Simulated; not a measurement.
# GaN: what strain does to the gap

GaN (space group P6₃mc, No. 186), a = 3.183 Å and c = 5.184 Å. The plane perpendicular to [001] was stretched or squeezed and the cell left free along [001], as in a thin film on a substrate; bands by the unnamed code with r²SCAN. The gap is that between the band edges, searched over the whole zone.

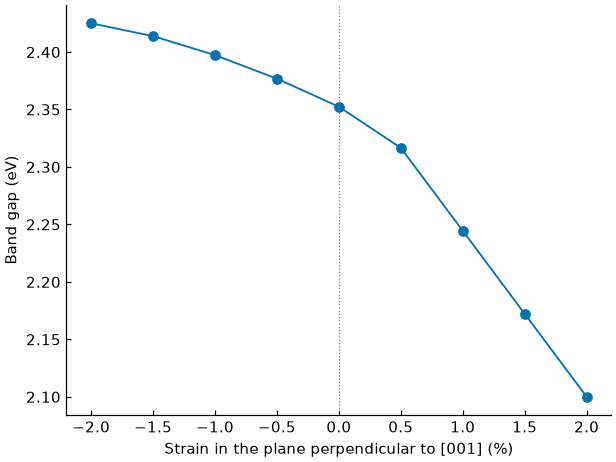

The gap is 2.35 eV without strain. At 0.5 % of compression it widens by 24 meV, at 0.5 % of stretching it narrows by 36 meV. r²SCAN as a rule gives gaps that are too small; their change with strain is more reliable.

Values given without a source come from calculations.

Measured cost of this study's runs, whether or not they are used above (unnamed code, r2SCAN, GaN, 4 atoms, cutoff 600 eV), all on 4 threads of Intel Xeon at 2.50GHz (Skylake/Cascade Lake), shared host:

| run | k-mesh | dense mesh | runs | wall time |
| --- | --- | --- | --- | --- |
| SCF | 6×6×4 | – | 1 | 9.7 s |
| cell relaxation | 9×9×4 | – | 2 | 25 to 60 s each |
| relaxation of atoms | 9×9×4 | – | 14 | 25 to 41 s each |
| SCF, dense-mesh levels and bands, from a saved state | 9×9×4 | 18×18×8 | 9 | 18 to 30 s each |
| SCF and states at listed k-points, from a saved state | 9×9×4 | – | 9 | 12 to 19 s each |

Each time is that of one step. Some steps read the files of earlier runs, which need not all be listed here.
